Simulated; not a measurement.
**Geometry relaxation, with input and output: CH$_{6}$O$_{2}$Si**

CH$_{6}$O$_{2}$Si, SMILES [SiH4].OC=O, computed with RKS PBE0-D4/def2-TZVP.

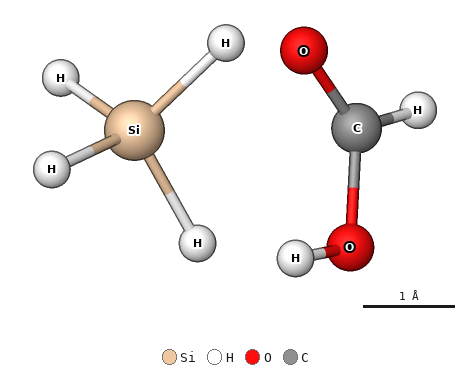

The input geometry (ball-and-stick view, seen at a tilt). Bond lengths as drawn: C–H 1.12 Å, C–O 1.21 to 1.34 Å, H–O 0.99 Å and H–Si 1.50 to 1.51 Å.

Input:
```yaml
crystal:
  periodic: [false, false, false]
  atoms:
    - {symbol: Si, position_ang: [0.114604, -0.065330, -1.796983]}
    - {symbol: H, position_ang: [0.885214, -1.298829, -1.440263]}
    - {symbol: H, position_ang: [0.925409, 1.182058, -1.630180]}
    - {symbol: H, position_ang: [-1.128542, 0.019749, -0.939750]}
    - {symbol: H, position_ang: [-0.362126, -0.168882, -3.221501]}
    - {symbol: O, position_ang: [-1.064824, -0.002965, 1.855881]}
    - {symbol: C, position_ang: [0.261783, 0.094621, 2.028492]}
    - {symbol: O, position_ang: [1.090545, 0.135493, 1.142752]}
    - {symbol: H, position_ang: [-1.220496, -0.029106, 0.878654]}
    - {symbol: H, position_ang: [0.498532, 0.133091, 3.122798]}
basis:
  gaussian: {orbitals: def2-TZVP}
hamiltonian: {xc: pbe0, dispersion: d4}
relax: {f_tol: 0.005, max_steps: 200}
```

Machine: 4 threads of AMD EPYC, 31 GiB of memory available, shared host.

Launched with:
```bash
dft run in.yaml --threads 4 --pin off --events-out ev --progress --plain --max-ram 9574MiB
```

What the program printed:
```
Functional definition: PBE0
  name "PBE0"
  cite "Adamo & Barone, J. Chem. Phys. 110, 6158 (1999) doi:10.1063/1.478522"
  cite "Perdew, Burke & Ernzerhof, Phys. Rev. Lett. 77, 3865 (1996) doi:10.1103/PhysRevLett.77.3865"
  parent pbe
  parameter a = 0.25
  parameter kappa = 0.804
  parameter beta = 0.06672455060314922
  exchange = (1 - a)*pbe_x(kappa = kappa, mu = beta*pi^2/3) + a*exact_x
  correlation = pbe_c(beta = beta)
1014 factors; their error is unknown
mean field evaluation 1: about -13095.1396 eV, gradient 5.2e1 eV
mean field evaluation 2: about -13089.3086 eV, gradient 7.8e1 eV
mean field evaluation 4: about -13099.3998 eV, gradient 4.9e0 eV
mean field evaluation 8: about -13099.4375 eV, gradient 1.9e-1 eV
mean field evaluation 16: about -13099.4794 eV, gradient 7.5e-5 eV
mean field -13099.47939827 eV, -481.3969887402 hartree, gradient 2.2e-5 eV, S^2 0.000000; 0 other end points of the search recorded, 0 dependent functions left out
the calculation of the forces begins
reference -13099.47943022 eV, -481.3969899146 hartree; 21, 21 occupied and 145, 145 virtual orbitals, 1014 factors
relax step   1: F+E_penalty+E_count = -13099.60020035 eV  Δ(F+E_penalty+E_count) = +0.000e0 eV  max|allowed force component| = 1.065e0 eV/Å  Δτ_max = 0.0000 Å  (28 SCF iters, accepted)
these checks for a lower state are left out or cut short: starts, cluster_reference, orbital_swaps, neighbouring_geometries, increment
1014 factors; their error is unknown
mean field -13099.52500758 eV, -481.3986648517 hartree, gradient 7.4e-6 eV, S^2 0.000000; 0 other end points of the search recorded, 0 dependent functions left out
the calculation of the forces begins
reference -13099.52503990 eV, -481.3986660394 hartree; 21, 21 occupied and 145, 145 virtual orbitals, 1014 factors
relax step   2: F+E_penalty+E_count = -13099.64110073 eV  Δ(F+E_penalty+E_count) = -4.090e-2 eV  max|allowed force component| = 3.649e-1 eV/Å  Δτ_max = 0.0989 Å  (32 SCF iters, accepted)
these checks for a lower state are left out or cut short: starts, cluster_reference, orbital_swaps, neighbouring_geometries, increment
1014 factors; their error is unknown
mean field evaluation 32: about -13099.5253 eV, gradient 7.3e-6 eV
mean field -13099.52527119 eV, -481.3986745392 hartree, gradient 7.3e-6 eV, S^2 0.000000; 0 other end points of the search recorded, 0 dependent functions left out
the calculation of the forces begins
reference -13099.52530318 eV, -481.3986757148 hartree; 21, 21 occupied and 145, 145 virtual orbitals, 1014 factors
relax step   3: F+E_penalty+E_count = -13099.64452671 eV  Δ(F+E_penalty+E_count) = -3.426e-3 eV  max|allowed force component| = 1.491e-1 eV/Å  Δτ_max = 0.0587 Å  (33 SCF iters, accepted)
these checks for a lower state are left out or cut short: starts, cluster_reference, orbital_swaps, neighbouring_geometries, increment
1014 factors; their error is unknown
mean field -13099.52738819 eV, -481.3987523374 hartree, gradient 7.8e-6 eV, S^2 0.000000; 0 other end points of the search recorded, 0 dependent functions left out
the calculation of the forces begins
reference -13099.52742030 eV, -481.3987535174 hartree; 21, 21 occupied and 145, 145 virtual orbitals, 1014 factors
relax step   4: F+E_penalty+E_count = -13099.64533703 eV  Δ(F+E_penalty+E_count) = -8.103e-4 eV  max|allowed force component| = 1.070e-1 eV/Å  Δτ_max = 0.0256 Å  (33 SCF iters, accepted)
these checks for a lower state are left out or cut short: starts, cluster_reference, orbital_swaps, neighbouring_geometries, increment
1014 factors; their error is unknown
mean field -13099.52790902 eV, -481.3987714775 hartree, gradient 7.9e-6 eV, S^2 0.000000; 0 other end points of the search recorded, 0 dependent functions left out
the calculation of the forces begins
reference -13099.52794116 eV, -481.3987726588 hartree; 21, 21 occupied and 145, 145 virtual orbitals, 1014 factors
relax step   5: F+E_penalty+E_count = -13099.64550784 eV  Δ(F+E_penalty+E_count) = -1.708e-4 eV  max|allowed force component| = 6.355e-2 eV/Å  Δτ_max = 0.0095 Å  (33 SCF iters, accepted)
these checks for a lower state are left out or cut short: starts, cluster_reference, orbital_swaps, neighbouring_geometries, increment
1014 factors; their error is unknown
mean field -13099.52773313 eV, -481.3987650138 hartree, gradient 7.9e-6 eV, S^2 0.000000; 0 other end points of the search recorded, 0 dependent functions left out
the calculation of the forces begins
reference -13099.52776524 eV, -481.3987661936 hartree; 21, 21 occupied and 145, 145 virtual orbitals, 1014 factors
relax step   6: F+E_penalty+E_count = -13099.64573198 eV  Δ(F+E_penalty+E_count) = -2.241e-4 eV  max|allowed force component| = 2.845e-2 eV/Å  Δτ_max = 0.0073 Å  (33 SCF iters, accepted)
these checks for a lower state are left out or cut short: starts, cluster_reference, orbital_swaps, neighbouring_geometries, increment
1014 factors; their error is unknown
mean field -13099.52769526 eV, -481.3987636220 hartree, gradient 8.0e-6 eV, S^2 0.000000; 0 other end points of the search recorded, 0 dependent functions left out
the calculation of the forces begins
reference -13099.52772736 eV, -481.3987648016 hartree; 21, 21 occupied and 145, 145 virtual orbitals, 1014 factors
relax step   7: F+E_penalty+E_count = -13099.64575763 eV  Δ(F+E_penalty+E_count) = -2.565e-5 eV  max|allowed force component| = 1.861e-2 eV/Å  Δτ_max = 0.0018 Å  (34 SCF iters, accepted)
these checks for a lower state are left out or cut short: starts, cluster_reference, orbital_swaps, neighbouring_geometries, increment
1014 factors; their error is unknown
mean field evaluation 64: about -13099.5277 eV, gradient 1.3e-4 eV
mean field -13099.52766870 eV, -481.3987626459 hartree, gradient 8.0e-6 eV, S^2 0.000000; 0 other end points of the search recorded, 0 dependent functions left out
the calculation of the forces begins
reference -13099.52770079 eV, -481.3987638251 hartree; 21, 21 occupied and 145, 145 virtual orbitals, 1014 factors
relax step   8: F+E_penalty+E_count = -13099.64578456 eV  Δ(F+E_penalty+E_count) = -2.693e-5 eV  max|allowed force component| = 1.020e-2 eV/Å  Δτ_max = 0.0030 Å  (34 SCF iters, accepted)
these checks for a lower state are left out or cut short: starts, cluster_reference, orbital_swaps, neighbouring_geometries, increment
1014 factors; their error is unknown
mean field -13099.52767928 eV, -481.3987630347 hartree, gradient 8.0e-6 eV, S^2 0.000000; 0 other end points of the search recorded, 0 dependent functions left out
the calculation of the forces begins
reference -13099.52771137 eV, -481.3987642140 hartree; 21, 21 occupied and 145, 145 virtual orbitals, 1014 factors
relax step   9: F+E_penalty+E_count = -13099.64579038 eV  Δ(F+E_penalty+E_count) = -5.813e-6 eV  max|allowed force component| = 6.450e-3 eV/Å  Δτ_max = 0.0021 Å  (34 SCF iters, accepted)
these checks for a lower state are left out or cut short: starts, cluster_reference, orbital_swaps, neighbouring_geometries, increment
1014 factors; their error is unknown
mean field -13099.52767148 eV, -481.3987627481 hartree, gradient 8.0e-6 eV, S^2 0.000000; 0 other end points of the search recorded, 0 dependent functions left out
the calculation of the forces begins
reference -13099.52770357 eV, -481.3987639273 hartree; 21, 21 occupied and 145, 145 virtual orbitals, 1014 factors
relax step  10: F+E_penalty+E_count = -13099.64579399 eV  Δ(F+E_penalty+E_count) = -3.613e-6 eV  max|allowed force component| = 1.416e-3 eV/Å  Δτ_max = 0.0023 Å  (34 SCF iters, accepted)
1014 factors; their error is unknown
mean field evaluation 96: about -13099.4856 eV, gradient 4.6e-2 eV
```

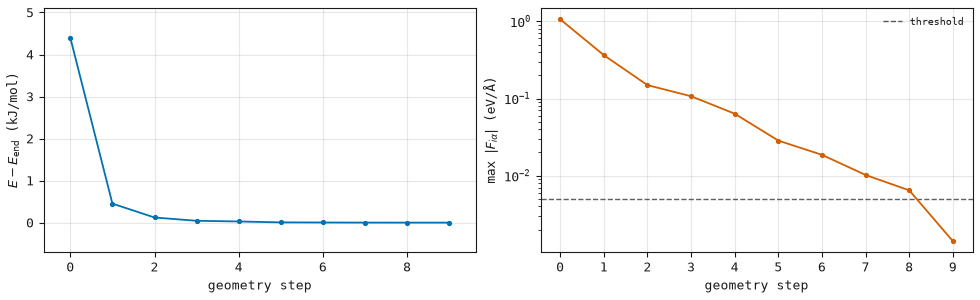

Progress of the relaxation, step by step (the first geometry is step 0 here and step 1 in the log).

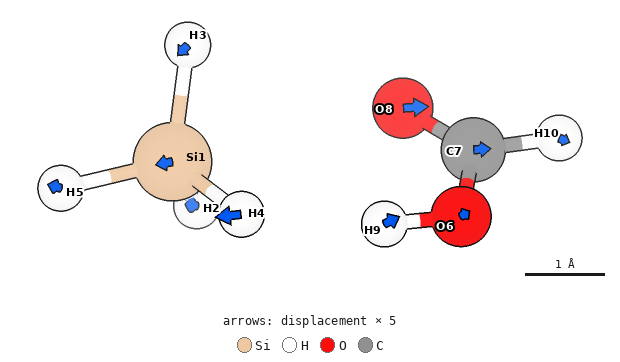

The starting structure with the displacements as blue arrows, magnified 5 times (ball-and-stick view, seen at a tilt). The two geometries are laid on each other by the best rigid fit. After 9 geometry steps the energy has fallen by 4.40 kJ/mol. Largest force component: 1.1 eV/Å at the start, 0.0014 eV/Å at the end. H4 moves most after the best rigid fit: 0.070 Å. Largest moves by element: H 0.070 Å, O 0.069 Å, C 0.047 Å, Si 0.047 Å. Distances before and after: C7–H10 1.120 → 1.099 Å, Si1–H4 1.512 → 1.493 Å, Si1–H2 1.498 → 1.480 Å, O6–H9 0.990 → 0.973 Å. (Atoms are counted from 1 in the order of the input.)

```
mean field -13099.52767148 eV, -481.3987627481 hartree, gradient 8.0e-6 eV, S^2 0.000000; 1 other end points of the search recorded, 0 dependent functions left out
the calculation of the forces begins
reference -13099.52770357 eV, -481.3987639273 hartree; 21, 21 occupied and 145, 145 virtual orbitals, 1014 factors
Total energy: -13099.64582608 eV, -481.4031048495 hartree
Atom 0 at     0.103080    -0.068574    -1.842323 Å, force    -0.000144    -0.000086    -0.000088 eV/Å
Atom 1 at     0.866639    -1.281490    -1.472438 Å, force     0.000330     0.000198    -0.000067 eV/Å
Atom 2 at     0.902522     1.162723    -1.656996 Å, force    -0.000074    -0.000004    -0.000003 eV/Å
Atom 3 at    -1.133352     0.011802    -1.009235 Å, force    -0.000146    -0.000227     0.000248 eV/Å
Atom 4 at    -0.342227    -0.170707    -3.257045 Å, force     0.000266    -0.000042     0.000065 eV/Å
Atom 5 at    -1.045738     0.002372     1.879842 Å, force    -0.001416     0.000525    -0.000129 eV/Å
Atom 6 at     0.266609     0.096115     2.075661 Å, force     0.000773    -0.000790     0.001036 eV/Å
Atom 7 at     1.093295     0.140642     1.211149 Å, force    -0.000155     0.000159    -0.000674 eV/Å
Atom 8 at    -1.197507    -0.019932     0.919302 Å, force     0.000397     0.000272     0.000166 eV/Å
Atom 9 at     0.486778     0.126949     3.151983 Å, force     0.000169    -0.000006    -0.000553 eV/Å
Dipole moment:    -0.207505    -0.014312     0.094581 e Å
```

Trajectory as extended XYZ (Å, eV, eV/Å), 10 frames, from step=1 to step=10:
```
10
Properties=species:S:1:pos:R:3:forces:R:3 step=1 energy=-13099.60020
Si    0.1146   -0.0653   -1.7970   -0.0241  -0.0053  -0.0418
H     0.8852   -1.2988   -1.4403   -0.1662   0.2723  -0.0717
H     0.9254    1.1821   -1.6302   -0.1765  -0.2750  -0.0286
H    -1.1285    0.0197   -0.9397    0.2502  -0.0179  -0.2118
H    -0.3621   -0.1689   -3.2215    0.0983   0.0232   0.3059
O    -1.0648   -0.0030    1.8559    0.5972   0.0332  -0.7238
C     0.2618    0.0946    2.0285    0.5106   0.0271  -0.3026
O     1.0905    0.1355    1.1428   -1.0654  -0.0519   1.0540
H    -1.2205   -0.0291    0.8787    0.0826   0.0158   0.6982
H     0.4985    0.1331    3.1228   -0.1067  -0.0215  -0.6777
10
Properties=species:S:1:pos:R:3:forces:R:3 step=2 energy=-13099.64110
Si    0.1137   -0.0688   -1.8730   -0.1066   0.0004  -0.0255
H     0.8765   -1.2885   -1.5100   -0.0231   0.0620  -0.0045
H     0.9162    1.1660   -1.6971   -0.0233  -0.0611   0.0038
H    -1.1271    0.0154   -1.0386    0.0909  -0.0055  -0.0005
H    -0.3525   -0.1710   -3.2856    0.0593   0.0042   0.0597
O    -1.0561    0.0003    1.9224    0.1483   0.0054  -0.3649
C     0.2610    0.0971    2.1062    0.1101   0.0168   0.0431
O     1.0839    0.1401    1.2344   -0.2199  -0.0153   0.1697
H    -1.2057   -0.0244    0.9552    0.0015   0.0034   0.2961
H     0.4903    0.1338    3.1861   -0.0373  -0.0103  -0.1770
10
Properties=species:S:1:pos:R:3:forces:R:3 step=3 energy=-13099.64453
Si    0.1019   -0.0674   -1.8250    0.0456   0.0010   0.0010
H     0.8683   -1.2782   -1.4600    0.0038  -0.0296   0.0041
H     0.9070    1.1594   -1.6454    0.0032   0.0284   0.0007
H    -1.1246    0.0155   -0.9801   -0.0314   0.0001  -0.0216
H    -0.3464   -0.1693   -3.2378   -0.0256  -0.0010  -0.0098
O    -1.0488    0.0002    1.8642    0.0344   0.0154   0.0489
C     0.2639    0.0979    2.0567   -0.1268  -0.0567   0.1491
O     1.0873    0.1391    1.1919    0.1396   0.0253  -0.1457
H    -1.1955   -0.0252    0.9041   -0.0471  -0.0019  -0.0664
H     0.4871    0.1280    3.1314    0.0043   0.0190   0.0397
10
Properties=species:S:1:pos:R:3:forces:R:3 step=4 energy=-13099.64534
Si    0.1051   -0.0680   -1.8453    0.0013   0.0005  -0.0008
H     0.8695   -1.2814   -1.4795    0.0012  -0.0051   0.0025
H     0.9084    1.1613   -1.6651    0.0009   0.0049   0.0020
H    -1.1261    0.0149   -1.0056   -0.0050  -0.0004  -0.0003
H    -0.3471   -0.1700   -3.2577   -0.0009  -0.0002  -0.0022
O    -1.0496   -0.0007    1.8858    0.0408  -0.0242  -0.0260
C     0.2640    0.0917    2.0779   -0.0382   0.1070   0.0527
O     1.0876    0.1406    1.2114    0.0254  -0.0374  -0.0320
H    -1.1984   -0.0222    0.9247   -0.0265  -0.0051   0.0021
H     0.4868    0.1337    3.1533    0.0011  -0.0400   0.0020
10
Properties=species:S:1:pos:R:3:forces:R:3 step=5 energy=-13099.64551
Si    0.1061   -0.0685   -1.8505   -0.0125   0.0001  -0.0020
H     0.8701   -1.2827   -1.4844   -0.0014   0.0054   0.0012
H     0.9084    1.1621   -1.6702   -0.0017  -0.0051   0.0019
H    -1.1271    0.0140   -1.0128    0.0058  -0.0008   0.0044
H    -0.3474   -0.1706   -3.2630    0.0078   0.0001   0.0024
O    -1.0497    0.0015    1.8911    0.0378   0.0185  -0.0509
C     0.2635    0.0994    2.0835    0.0143  -0.0636   0.0151
O     1.0884    0.1408    1.2168   -0.0274   0.0212   0.0163
H    -1.1992   -0.0234    0.9296   -0.0157   0.0018   0.0296
H     0.4871    0.1273    3.1598   -0.0071   0.0223  -0.0179
10
Properties=species:S:1:pos:R:3:forces:R:3 step=6 energy=-13099.64573
Si    0.1049   -0.0682   -1.8444    0.0014   0.0002  -0.0005
H     0.8692   -1.2818   -1.4780   -0.0007  -0.0006   0.0012
H     0.9075    1.1617   -1.6636   -0.0010   0.0007   0.0013
H    -1.1273    0.0142   -1.0058   -0.0026  -0.0004  -0.0003
H    -0.3469   -0.1703   -3.2570    0.0007  -0.0001  -0.0008
O    -1.0488    0.0007    1.8839    0.0284   0.0027  -0.0167
C     0.2642    0.0965    2.0773   -0.0107  -0.0028   0.0199
O     1.0891    0.1407    1.2112    0.0027   0.0008  -0.0060
H    -1.1984   -0.0229    0.9230   -0.0164  -0.0007   0.0036
H     0.4867    0.1292    3.1532   -0.0018   0.0003  -0.0016
10
Properties=species:S:1:pos:R:3:forces:R:3 step=7 energy=-13099.64576
Si    0.1046   -0.0682   -1.8433    0.0024   0.0001  -0.0002
H     0.8687   -1.2818   -1.4766   -0.0007  -0.0006   0.0009
H     0.9068    1.1618   -1.6620   -0.0010   0.0007   0.0010
H    -1.1281    0.0140   -1.0054   -0.0029  -0.0003  -0.0006
H    -0.3465   -0.1703   -3.2562    0.0003  -0.0002  -0.0012
O    -1.0481    0.0007    1.8823    0.0186   0.0010  -0.0066
C     0.2646    0.0963    2.0765   -0.0081   0.0019   0.0088
O     1.0900    0.1409    1.2108    0.0036  -0.0008  -0.0032
H    -1.1983   -0.0225    0.9215   -0.0114  -0.0005  -0.0004
H     0.4864    0.1290    3.1524   -0.0007  -0.0013   0.0014
10
Properties=species:S:1:pos:R:3:forces:R:3 step=8 energy=-13099.64579
Si    0.1039   -0.0684   -1.8424    0.0012  -0.0001  -0.0002
H     0.8676   -1.2818   -1.4744   -0.0005   0.0003   0.0005
H     0.9051    1.1622   -1.6596   -0.0008   0.0000   0.0005
H    -1.1303    0.0133   -1.0064   -0.0015  -0.0003  -0.0005
H    -0.3452   -0.1705   -3.2559    0.0006  -0.0001  -0.0007
O    -1.0466    0.0012    1.8800   -0.0013  -0.0002   0.0061
C     0.2657    0.0962    2.0760    0.0013   0.0023  -0.0102
O     1.0921    0.1412    1.2111    0.0007  -0.0009   0.0042
H    -1.1980   -0.0216    0.9195   -0.0002   0.0002  -0.0026
H     0.4860    0.1281    3.1521    0.0004  -0.0011   0.0028
10
Properties=species:S:1:pos:R:3:forces:R:3 step=9 energy=-13099.64579
Si    0.1034   -0.0684   -1.8425    0.0007  -0.0001  -0.0003
H     0.8670   -1.2817   -1.4736   -0.0002   0.0002   0.0003
H     0.9040    1.1624   -1.6586   -0.0006   0.0001   0.0003
H    -1.1318    0.0128   -1.0078   -0.0008  -0.0003  -0.0001
H    -0.3439   -0.1706   -3.2566    0.0004  -0.0001  -0.0002
O    -1.0461    0.0016    1.8799   -0.0036   0.0001   0.0040
C     0.2661    0.0962    2.0760    0.0023   0.0005  -0.0065
O     1.0928    0.1411    1.2114    0.0001  -0.0003   0.0025
H    -1.1977   -0.0210    0.9194    0.0011   0.0003  -0.0012
H     0.4862    0.1276    3.1523    0.0004  -0.0005   0.0012
10
Properties=species:S:1:pos:R:3:forces:R:3 step=10 energy=-13099.64579
Si    0.1031   -0.0686   -1.8423   -0.0001  -0.0001  -0.0001
H     0.8666   -1.2815   -1.4724    0.0003   0.0002  -0.0001
H     0.9025    1.1627   -1.6570   -0.0001   0.0000   0.0000
H    -1.1334    0.0118   -1.0092   -0.0001  -0.0002   0.0002
H    -0.3422   -0.1707   -3.2570    0.0003   0.0000   0.0001
O    -1.0457    0.0024    1.8798   -0.0014   0.0005  -0.0001
C     0.2666    0.0961    2.0757    0.0008  -0.0008   0.0010
O     1.0933    0.1406    1.2111   -0.0002   0.0002  -0.0007
H    -1.1975   -0.0199    0.9193    0.0004   0.0003   0.0002
H     0.4868    0.1269    3.1520    0.0002   0.0000  -0.0006
```

Summary:

- outcome: converged
- total energy: −13099.6458 eV
- mean-field energy: −13099.5277 eV
- dispersion energy: −0.1181 eV
- SCF solution under orbital rotations: stable
- largest force (length of the vector) at the end: 0.002 eV/Å
- dipole moment: 1.10 D
- wall time: 26 s (CPU time 92 s)
- peak memory: 0.35 GiB
